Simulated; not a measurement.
# Atoms in FeO

Wuestite (FeO) in the cubic space group Fm3̄m, with a = 4.184 Å. Cell and atoms were relaxed with LDA.

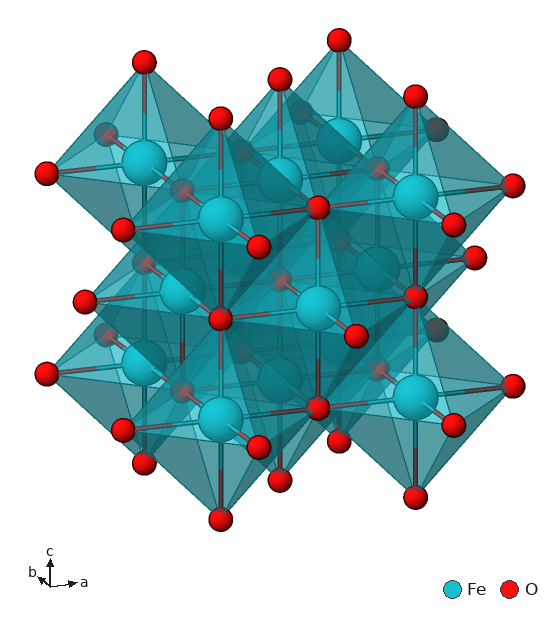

The Fe atoms sit inside the shaded polyhedra. The frame is the conventional cell. Atoms beyond the cell are drawn where they complete the neighbours of those inside.

Around each Fe lie six O, at the corners of a regular octahedron, 2.09 Å away. The FeO₆ octahedra share edges and corners with one another. Each O is bound to six Fe. Taken together, the bonds run through the whole crystal in three dimensions.

With 4 formula units in a cell of 73.2 Å³ the density is 6.52 g/cm³.

The run (cell relaxation, LDA, spin-polarised, FeO, 2 atoms, k-mesh 10×10×10, cutoff 420 eV) took 6.4 s on 4 threads of Arm Neoverse V1, shared host.
